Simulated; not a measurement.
# Heat capacity of BeSe from its phonons

BeSe in the cubic space group F4̄3m, a = 5.081 Å. The phonons behind the curve were computed with LDA by density-functional perturbation theory on 4 × 4 × 4 wavevectors (a plane-wave cutoff of 420 eV and 12 × 12 × 12 k-points), at the computed lattice constants.

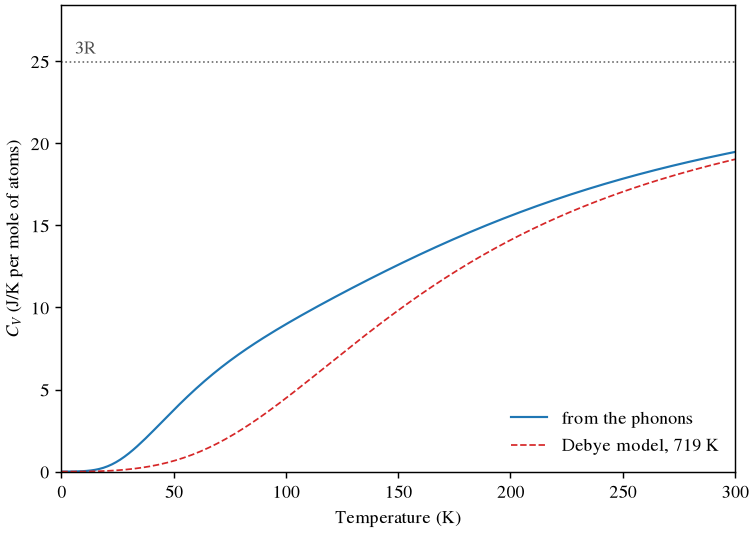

At 300 K the heat capacity is 19.5 J/K per mole of atoms, 78 % of the classical 3R = 24.9. It passes half of the classical value at 148 K. The highest phonon frequency is 622 cm⁻¹, which corresponds to 895 K: far below that temperature the stiffest modes are hardly excited. The dashed line is a Debye model with 719 K, taken from the second moment of the spectrum. It departs most near 84 K, where it is 4.7 J/K lower than the sum over the computed modes. The calculation is harmonic and at constant volume, so a measured heat capacity at constant pressure lies somewhat higher at high temperature.

Run time: 1.8 min on 4 threads of AMD EPYC 7R13 (Zen 3), shared host (DFPT phonons, LDA, BeSe, 2 atoms, k-mesh 12×12×12, cutoff 420 eV, q-mesh 4×4×4).
